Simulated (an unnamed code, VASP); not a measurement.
## Cross-check of Al2O3 (Corundum) between VASP and the unnamed code

Wanted: the spread between two codes on one cell, functional and k mesh.

Main program and level: unnamed code; plane waves, with VASP 6.6.1 beside it; single point at PBEsol.

### Step 1. Set-up

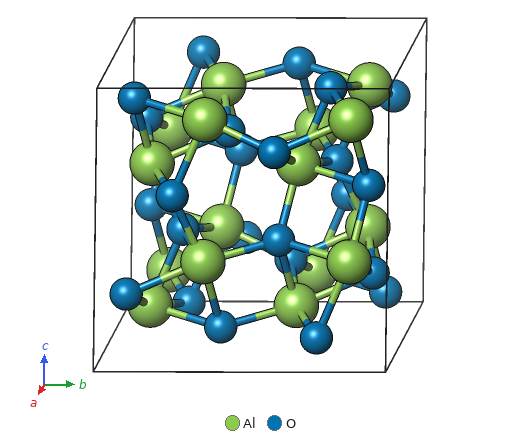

The cell as given, slightly off an axis (aluminium green, oxygen blue).

### Step 2. VASP: single point, PBEsol

A single point gives forces, pressure and levels at one fixed geometry, so differences don't come from the geometry; what else differs is listed under the comparison.

Lines of VASP's logs that name or quote its potential files are left out.

Contents of INCAR:

```
SYSTEM = Al2O3
PREC = Normal
ENCUT = 400
EDIFF = 1E-05
NELM = 120
ISMEAR = 0
SIGMA = 0.05
LREAL = Auto
ALGO = Fast
GGA = PS
LORBIT = 11
LWAVE = .FALSE.
LCHARG = .FALSE.
KPAR = 4
NCORE = 2
```

Contents of POSCAR:

```
Al2O3
1.0
   -4.7740184546     -2.7562808399      4.3379423293
    4.7740184546     -2.7562808399      4.3379423293
    0.0000000000      5.5125616797      4.3379423293
Al O
16 24
Direct
    0.8520526684      0.8520526684      0.8520526684
    0.3520526684      0.3520526684      0.8520526684
    0.3520526684      0.8520526684      0.3520526684
    0.8520526684      0.3520526684      0.3520526684
    0.6479473316      0.6479473316      0.6479473316
    0.1479473316      0.1479473316      0.6479473316
    0.1479473316      0.6479473316      0.1479473316
    0.6479473316      0.1479473316      0.1479473316
    0.1479473316      0.1479473316      0.1479473316
    0.6479473316      0.6479473316      0.1479473316
    0.6479473316      0.1479473316      0.6479473316
    0.1479473316      0.6479473316      0.6479473316
    0.3520526684      0.3520526684      0.3520526684
    0.8520526684      0.8520526684      0.3520526684
    0.8520526684      0.3520526684      0.8520526684
    0.3520526684      0.8520526684      0.8520526684
    0.5970808376      0.2500000000      0.4029191624
    0.0970808377      0.7500000000      0.4029191624
    0.0970808377      0.2500000000      0.9029191624
    0.5970808377      0.7500000000      0.9029191624
    0.2500000000      0.4029191623      0.5970808376
    0.7500000000      0.9029191624      0.5970808376
    0.7500000000      0.4029191624      0.0970808377
    0.2500000000      0.9029191624      0.0970808376
    0.4029191624      0.5970808377      0.2500000000
    0.9029191624      0.0970808377      0.2500000000
    0.9029191624      0.5970808376      0.7500000000
    0.4029191624      0.0970808377      0.7500000000
    0.4029191623      0.7500000000      0.5970808376
    0.9029191624      0.2500000000      0.5970808376
    0.9029191624      0.7500000000      0.0970808377
    0.4029191624      0.2500000000      0.0970808376
    0.7500000000      0.5970808377      0.4029191624
    0.2500000000      0.0970808376      0.4029191624
    0.2500000000      0.5970808377      0.9029191624
    0.7500000000      0.0970808377      0.9029191624
    0.5970808376      0.4029191623      0.7500000000
    0.0970808376      0.9029191623      0.7500000000
    0.0970808377      0.4029191624      0.2500000000
    0.5970808377      0.9029191624      0.2500000000
```

Contents of KPOINTS:

```
Automatic mesh
0
Gamma
2 2 2
0 0 0
```

The projector-augmented-wave data sets are Al and O (PBE family, release 64).

Command:

```
> mpirun -np 8 vasp_std
```

Numbers of over 12 decimals in the logs are rounded to 6 here.

Output:

```text
[banner, memory and clock lines left out]
running    8 mpi-ranks, on    1 nodes
[...]
|                                                                             |
|               ----> ADVICE to this user running VASP <----                  |
|                                                                             |
|     You enforced a specific xc type in the INCAR file but a different       |
|     [... a line on the potential file left out ...]
|     I HOPE YOU KNOW WHAT YOU ARE DOING!                                     |
|                                                                             |

 LDA part: xc-table for (Slater+PW92), standard interpolation
 POSCAR, INCAR and KPOINTS ok, starting setup
[...]
entering main loop
       N       E                     dE             d eps       ncg     rms          rms(c)
DAV:   1     0.921185779552E+03    0.92119E+03   -0.88255E+04   944   0.127E+03
DAV:   2    -0.282455141144E+03   -0.12036E+04   -0.11753E+04  1132   0.305E+02
DAV:   3    -0.342778997717E+03   -0.60324E+02   -0.60081E+02  1104   0.754E+01
DAV:   4    -0.343471441373E+03   -0.69244E+00   -0.69039E+00  1104   0.865E+00
[...]
RMM:  14    -0.315183376257E+03   -0.58499E-04   -0.49362E-04  1108   0.557E-02    0.466E-02
RMM:  15    -0.315183347215E+03    0.29042E-04   -0.62863E-05   979   0.214E-02    0.278E-02
RMM:  16    -0.315183338466E+03    0.87489E-05   -0.47829E-05   975   0.186E-02
   1 F= -.31518334E+03 E0= -.31518334E+03  d E =-.360750E-18
```

OUTCAR, selected parts (step 2):

```text
  Total      -14.0360731    -14.0360731    -13.5888920      0.0000000      0.0000000      0.0000000
  in kB      -65.6619263    -65.6619263    -63.5699755      0.0000000      0.0000000      0.0000000
  external PRESSURE =     -64.9646094 kB  Pullay stress =       0.0000000 kB

 POSITION                                       TOTAL-FORCE (eV/Angst)
 -----------------------------------------------------------------------------------
      0.00000     -0.00000     11.08847        -0.000000      0.000000     -0.005648
      0.00000      2.75628      6.75052        -0.000000      0.000000     -0.005648
      2.38701     -1.37814      6.75052        -0.000000      0.000000     -0.005648
     -2.38701     -1.37814      6.75052        -0.000000      0.000000     -0.005648
      0.00000     -0.00000      8.43227        -0.000000     -0.000000      0.005648
      0.00000      2.75628      4.09433        -0.000000     -0.000000      0.005648
      2.38701     -1.37814      4.09433        -0.000000     -0.000000      0.005648
     -2.38701     -1.37814      4.09433        -0.000000     -0.000000      0.005648
      0.00000     -0.00000      1.92536        -0.000000     -0.000000      0.005648
      0.00000     -2.75628      6.26330        -0.000000     -0.000000      0.005648
     -2.38701      1.37814      6.26330        -0.000000     -0.000000      0.005648
      2.38701      1.37814      6.26330        -0.000000     -0.000000      0.005648
      0.00000     -0.00000      4.58155        -0.000000      0.000000     -0.005648
      0.00000     -2.75628      8.91949        -0.000000      0.000000     -0.005648
[...]
-----------------------------------------------------------------------------------
    total drift:                                0.000001      0.000001     -0.000005

  FREE ENERGIE OF THE ION-ELECTRON SYSTEM (eV)
  ---------------------------------------------------
  free  energy   TOTEN  =      -315.1833384660 eV

  energy  without entropy=     -315.1833384660  energy(sigma->0) =     -315.18333847

[... 3 further parts left out ...]
[key lines of the parts left out:]
E-fermi :   6.2426
```

The run ends at a pressure of -6.50 GPa, with forces up to 0.013 eV/Å.

### Step 3. The unnamed code: single point, PBEsol

The unnamed code runs on its default PAW (the set named soft_2) files.

The same cell, functional, mesh and smearing now go to the unnamed code, which takes its cutoff from its data sets.

Contents of input.yaml:

```yaml
crystal:
  lattice:
    - [-4.7740184546, -2.7562808399, 4.3379423293]
    - [4.7740184546, -2.7562808399, 4.3379423293]
    - [0.0, 5.5125616797, 4.3379423293]
  atoms:
    - { symbol: Al, position: [0.8520526684, 0.8520526684, 0.8520526684] }
    - { symbol: Al, position: [0.3520526684, 0.3520526684, 0.8520526684] }
    - { symbol: Al, position: [0.3520526684, 0.8520526684, 0.3520526684] }
    - { symbol: Al, position: [0.8520526684, 0.3520526684, 0.3520526684] }
    - { symbol: Al, position: [0.6479473316, 0.6479473316, 0.6479473316] }
    - { symbol: Al, position: [0.1479473316, 0.1479473316, 0.6479473316] }
    - { symbol: Al, position: [0.1479473316, 0.6479473316, 0.1479473316] }
    - { symbol: Al, position: [0.6479473316, 0.1479473316, 0.1479473316] }
    - { symbol: Al, position: [0.1479473316, 0.1479473316, 0.1479473316] }
    - { symbol: Al, position: [0.6479473316, 0.6479473316, 0.1479473316] }
    - { symbol: Al, position: [0.6479473316, 0.1479473316, 0.6479473316] }
    - { symbol: Al, position: [0.1479473316, 0.6479473316, 0.6479473316] }
    - { symbol: Al, position: [0.3520526684, 0.3520526684, 0.3520526684] }
    - { symbol: Al, position: [0.8520526684, 0.8520526684, 0.3520526684] }
    - { symbol: Al, position: [0.8520526684, 0.3520526684, 0.8520526684] }
    - { symbol: Al, position: [0.3520526684, 0.8520526684, 0.8520526684] }
    - { symbol: O, position: [0.5970808376, 0.25, 0.4029191624] }
    - { symbol: O, position: [0.0970808377, 0.75, 0.4029191624] }
    - { symbol: O, position: [0.0970808377, 0.25, 0.9029191624] }
    - { symbol: O, position: [0.5970808377, 0.75, 0.9029191624] }
    - { symbol: O, position: [0.25, 0.4029191623, 0.5970808376] }
    - { symbol: O, position: [0.75, 0.9029191624, 0.5970808376] }
    - { symbol: O, position: [0.75, 0.4029191624, 0.0970808377] }
    - { symbol: O, position: [0.25, 0.9029191624, 0.0970808376] }
    - { symbol: O, position: [0.4029191624, 0.5970808377, 0.25] }
    - { symbol: O, position: [0.9029191624, 0.0970808377, 0.25] }
    - { symbol: O, position: [0.9029191624, 0.5970808376, 0.75] }
    - { symbol: O, position: [0.4029191624, 0.0970808377, 0.75] }
    - { symbol: O, position: [0.4029191623, 0.75, 0.5970808376] }
    - { symbol: O, position: [0.9029191624, 0.25, 0.5970808376] }
    - { symbol: O, position: [0.9029191624, 0.75, 0.0970808377] }
    - { symbol: O, position: [0.4029191624, 0.25, 0.0970808376] }
    - { symbol: O, position: [0.75, 0.5970808377, 0.4029191624] }
    - { symbol: O, position: [0.25, 0.0970808376, 0.4029191624] }
    - { symbol: O, position: [0.25, 0.5970808377, 0.9029191624] }
    - { symbol: O, position: [0.75, 0.0970808377, 0.9029191624] }
    - { symbol: O, position: [0.5970808376, 0.4029191623, 0.75] }
    - { symbol: O, position: [0.0970808376, 0.9029191623, 0.75] }
    - { symbol: O, position: [0.0970808377, 0.4029191624, 0.25] }
    - { symbol: O, position: [0.5970808377, 0.9029191624, 0.25] }
hamiltonian:
  xc: pbesol
  pseudopotentials: { kind: paw }
kpoints:
  mp_grid: { grid: [2, 2, 2] }
scf:
  occupations: { method: gaussian, width: 0.05 }
  n_extra_bands: 14
output:
  forces: true
  stress: true
  eigenvalues: true
```

Command:

```
> dft run input.yaml --threads 8 --pin off --max-ram 18432MiB --backend cpu --events-out ev --progress --plain --runs-dir out
```

Output:

```text
scf.n_extra_bands = 14 over 96 filled bands (N_el = 192.0): the run solves 110 bands
Engine: dft, aarch64-unknown-linux-gnu
Pseudopotentials: kind: paw
Pseudopotential: Al, paw, valence charge 3, recommended cutoff 420 eV (normal), Al.paw
Pseudopotential: O, paw, valence charge 6, recommended cutoff 420 eV (normal), O.paw
Functional definition: PBEsol
  exchange = pbesol_x
  correlation = pbesol_c
Crystal: 40 atoms, lattice volume = 342.486 Å³
Basis set: ecut = 420 eV, 6681 PW (Γ), exchange–correlation on 96×96×96 points (8 copies of the dense FFT grid, shifted against one another)
Bands: 110, of which v1, the nominal top of the filled ones, is band 96 counted from 1 (95 counted from 0)
Symmetry: 48 space group operations
Space group: R-3c (ITA 167), of the structure as read, at distance tolerance 7.0e-5 Å
k-points: 4 of 8
Non-local potential: Al, projectors of the file, l = 0: 2, l = 1: 2, l = 2: 1
Non-local potential: O, projectors of the file, l = 0: 2, l = 1: 2, l = 2: 1
PAW form: soft (Blöchl's): semilocal exchange-correlation on the pseudo side does not see the compensation charge
PAW frozen core: Al, regenerated for the run's functional, and the local potential with it (the file was generated under x = pbe(κ = 0.804, μ = 0.219515), c = pbe(β = 0.066725))
PAW frozen core: O, regenerated for the run's functional, and the local potential with it (the file was generated under x = pbe(κ = 0.804, μ = 0.219515), c = pbe(β = 0.066725))
PAW one-centre angular grid: Al, 110 points (default); XC on 64 Gauss nodes
PAW one-centre angular grid: O, 110 points (default); XC on 64 Gauss nodes
Initial density: superposition of atomic densities (neutral atoms: chi_scale 0, normalization atom), corrected by the library's trained network
Initial wavefunctions: pseudopotential atomic-orbital guess
Functional: x = pbesol(κ = 0.804, μ = 0.123457), c = pbesol(β = 0.046)
SCF iter   1: F=—  HF=-21915.596139 eV  |F-HF|=—  |Δ(HF+E_count)|=         —  Δρ=1.60e-2  dr2=6.61e-1  ethr=1.77e-3  ⟨swp⟩=7.8  Hψ=2014  notcnv=0
preconditioner: auto → Resta (q_TF=auto, 2.477 Å⁻¹)  ε∞=4.1  [insulator: Δε(μ)=5.916 eV  Ē_g=15.668 eV  σ=0.050 eV  W_gap=1.00  n_scr=86 (ndim 8)  ℏωp=27.8 eV  f_vac=0.000  D(μ)=0.00/eV (n_scr^D=0)  ε∞_Penn≈4.1]
SCF iter   2: F=—  HF=-21915.390115 eV  |F-HF|=—  |Δ(HF+E_count)|=   2.06e-1  Δρ=2.06e-3  dr2=7.98e-3  ethr=3.44e-4  ⟨swp⟩=2.5  Hψ=836  notcnv=0  defer=30
SCF iter   3: F=—  HF=-21915.390235 eV  |F-HF|=—  |Δ(HF+E_count)|=   1.20e-4  Δρ=1.12e-3  dr2=2.41e-3  ethr=4.16e-6  ⟨swp⟩=2.8  Hψ=791  notcnv=0  defer=30
SCF iter   4: F=—  HF=-21915.390502 eV  |F-HF|=—  |Δ(HF+E_count)|=   2.68e-4  Δρ=1.22e-4  dr2=3.12e-5  ethr=1.26e-6  ⟨swp⟩=2.2  Hψ=719  notcnv=0  defer=30
SCF iter   5: F=—  HF=-21915.389879 eV  |F-HF|=—  |Δ(HF+E_count)|=   6.23e-4  Δρ=3.79e-5  dr2=2.26e-6  ethr=1.62e-8  ⟨swp⟩=2.0  Hψ=746  notcnv=0  defer=30
SCF iter   6: F=-21915.389879 eV  HF=-21915.389879 eV  |F-HF|=2.78e-8  |Δ(HF+E_count)|=   5.05e-8  Δρ=4.05e-6  dr2=6.14e-8  ethr=5.21e-11  ⟨swp⟩=10.8  Hψ=2526  notcnv=0
SCF 1 converged in 6 iterations: F = -21915.389879 eV  dr2 = 6.14e-8
  greatest PAW one-centre occupation: 0.857 electrons in one spin orbital (limit 2), on the O atom at site 35 (counted from 0), in its partial waves of l = 0
SCF converged after 6 iterations
Free energy (F): -21915.389879 eV
Harris-Foulkes:  -21915.389879 eV  (|F-HF|=2.78e-8)
Internal energy: -21915.389879 eV  (E = F + TS)
E sigma→0 (E₀):  -21915.389879 eV
Fermi energy:    10.555554 eV
--- Per-component energies (eV) ---
  E_band       = 232.035009
  E_kinetic    = 4712.592150
  E_local      = -7915.409427  (includes V_loc(G=0)·N_el)
  E_nonlocal   = 1306.021116
  E_hartree    = 2915.741108
  E_xc         = -2423.294478
  E_vxc        = -2770.370762  (∫ρ·V_xc dr)
  E_paw        = -10947.247769  (= ΣΔE_a)
  E_vpaw       = -932.345693  (= ΣTr[D̂ρ^β])
  E_aug_tail   = 0.060588  (compensation charges beyond the density's cutoff)
  E_ewald      = -9565.006302
  E_core_change = 1.153134  (= ΣΔE_core)
  E_smearing   = -0.000000  (= −TS)
  E_closure    = -0.000000  (closes the sum)
  Σ components = -21915.389879   (vs F -21915.389879, Δ=0.00e0)
--- Forces (eV/Å), atoms counted from 1 ---
  atom   1  Al     0.00000000    -0.00000000     0.00674266
  atom   2  Al    -0.00000000    -0.00000000     0.00674266
  atom   3  Al     0.00000000    -0.00000000     0.00674266
  atom   4  Al    -0.00000000    -0.00000000     0.00674266
  atom   5  Al    -0.00000000     0.00000000    -0.00674266
  atom   6  Al    -0.00000000     0.00000000    -0.00674266
  atom   7  Al     0.00000000     0.00000000    -0.00674266
  atom   8  Al    -0.00000000     0.00000000    -0.00674266
  atom   9  Al     0.00000000     0.00000000    -0.00674266
  atom  10  Al     0.00000000     0.00000000    -0.00674266
  atom  11  Al     0.00000000     0.00000000    -0.00674266
  atom  12  Al    -0.00000000     0.00000000    -0.00674266
  atom  13  Al     0.00000000    -0.00000000     0.00674266
  atom  14  Al     0.00000000    -0.00000000     0.00674266
  atom  15  Al    -0.00000000    -0.00000000     0.00674266
  atom  16  Al    -0.00000000    -0.00000000     0.00674266
  atom  17  O      0.00140258     0.00242933     0.00000000
  atom  18  O      0.00140258     0.00242933     0.00000000
  atom  19  O      0.00140258     0.00242933     0.00000000
  atom  20  O      0.00140258     0.00242933     0.00000000
  atom  21  O      0.00140258    -0.00242933    -0.00000000
  atom  22  O      0.00140258    -0.00242933    -0.00000000
  atom  23  O      0.00140258    -0.00242933    -0.00000000
  atom  24  O      0.00140258    -0.00242933    -0.00000000
[...]
atom  33  O     -0.00140258     0.00242933     0.00000000
  atom  34  O     -0.00140258     0.00242933     0.00000000
  atom  35  O     -0.00140258     0.00242933     0.00000000
  atom  36  O     -0.00140258     0.00242933     0.00000000
  atom  37  O      0.00280515     0.00000000     0.00000000
  atom  38  O      0.00280515     0.00000000     0.00000000
  atom  39  O      0.00280515     0.00000000     0.00000000
  atom  40  O      0.00280515     0.00000000     0.00000000
  max |Σ_I F_I| component: 1.26e-17 eV/Å
--- Stress (GPa, compression-positive) ---
       -0.030602      -0.000000       0.000000
       -0.000000      -0.030602      -0.000000
        0.000000      -0.000000       0.030378
  P = ⅓ Tr σ = -0.0103 GPa (-0.103 kbar)
--- Band table (eV) ---
  k-point 0: bands = [... 92 lower, 7.2936, 7.5024, 7.5024, 7.5405, 13.5706, 16.4546, 16.9549, 16.9549, ... 10 higher]
  k-point 1: bands = [... 92 lower, 7.2778, 7.2778, 7.3820, 7.3820, 15.0929, 15.0929, 17.1693, 17.1693, ... 10 higher]
  k-point 2: bands = [... 92 lower, 7.2349, 7.2349, 7.3767, 7.3767, 15.9158, 15.9158, 16.0795, 16.0795, ... 10 higher]
  k-point 3: bands = [... 92 lower, 7.2709, 7.2709, 7.2709, 7.2709, 16.0143, 16.0143, 16.7952, 16.7952, ... 10 higher]
```

Wall time 2.3 s (8 threads of Arm Neoverse V2, shared host); peak memory 0.99 GiB.

The run ends at a pressure of -0.01 GPa, with forces up to 0.0067 eV/Å.

### Step 4. Side by side

Known differences besides the PAW data sets themselves: the cutoff is 420 eV in the unnamed code and 400 eV in VASP (PREC = Normal, projectors in real space); the unnamed code makes its cores anew for this functional, VASP keeps those of its PBE data sets; VASP leaves aspherical gradient terms in its spheres out (LASPH is not set), the unnamed code keeps them. Total energies have different zeros and are not compared.

Compared:

```
              quantity  unnamed  VASP  difference
        pressure (GPa)   -0.01  -6.50       +6.49
gap on the k mesh (eV)   6.030  6.043      -0.013
```

At this near-relaxed geometry the largest component of a force difference is 12 meV/Å. The unnamed code's pressure holds a Pulay correction of 0.93 GPa; VASP's holds none.

### Step 5. Further runs

The difference is large enough to ask for its cause, so further runs change the set-up of one program at a time, as the table lists.

```
                                                           run  difference in pressure (GPa)
                                                      as above                           6.5
cores kept as stored, as VASP does, whose cores stay as stored                           6.8
                     unnamed's larger PAW set (cutoff 1050 eV)                           6.6
                   norm-conserving potentials (cutoff 1143 eV)                           5.6
```

Wall times of the further runs, in the table's order: the unnamed code 2 s, the unnamed code 14 s and the unnamed code 8.9 s, on 8 threads of Arm Neoverse V2, shared host.

### Step 6. Outcome

| Property | Result |
| --- | --- |
| difference in pressure (single point, PBEsol) | 6.5 GPa |
| r.m.s. force difference (single point, PBEsol) | 6.4 meV/Å |

What this shows: The difference in pressure is 6.5 GPa (single point, PBEsol), beyond the 1 GPa picked in this series as the mark of a large difference. For single point, PBEsol: no further run halves the difference in pressure; only the unnamed code's side was varied, and the unnamed code's runs with other potentials lie closer to each other than to VASP, which for this quantity points to VASP's side; this was not tested here. How closely two codes agree says nothing of how well the functional describes the real material.

[Lines on the potential files, build, host, timing and source positions are cut from VASP's logs without a mark.]

[Logs are printed without paths, hosts, clocks, repeated set-up lines and the standing remarks that a program may print on its own settings, such as how far it seeks lower states.]

[Hosts, paths, dates, database ids (printed as entryN), source tags and the programs' standing remarks are cut or masked in the printed files.]
